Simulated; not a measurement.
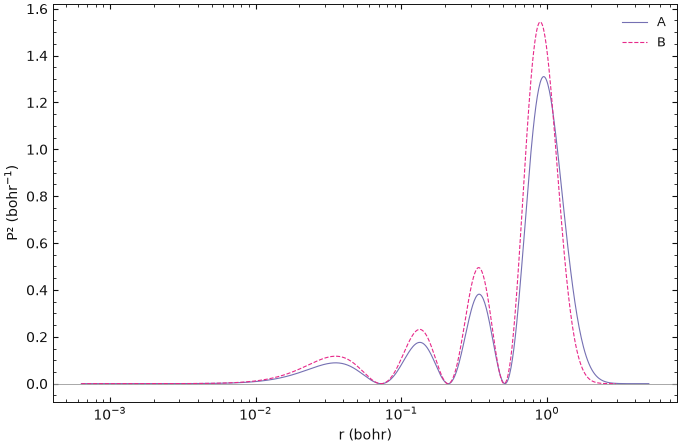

Two charge states of gold were computed: Au²⁺ in [Kr] 4d10 4f14 5s2 5p5 5d10 (high spin); Au¹³⁺ in [Kr] 4d10 4f13 5s2 5p5 (high spin). Level of theory: scalar-relativistic Kohn-Sham, PBE, spin-polarised, spherical densities, finite nucleus. Computed with the in-house radial solver.

The plot shows P² of the 5p up orbital in both runs (large components where relativistic).

> Which curve belongs to which run?

A is Au²⁺ in [Kr] 4d10 4f14 5s2 5p5 5d10 (high spin) (⟨r⟩ = 1.06 bohr, eigenvalue −83.4 eV); B is Au¹³⁺ in [Kr] 4d10 4f13 5s2 5p5 (high spin) (⟨r⟩ = 0.951 bohr, eigenvalue −292.3 eV). Fewer electrons screen less, so the orbital shrinks.

Time and hardware: of two timed runs behind this, the shorter took 0.23 s of wall time and the longer 0.24 s, on one thread (processor not recorded).
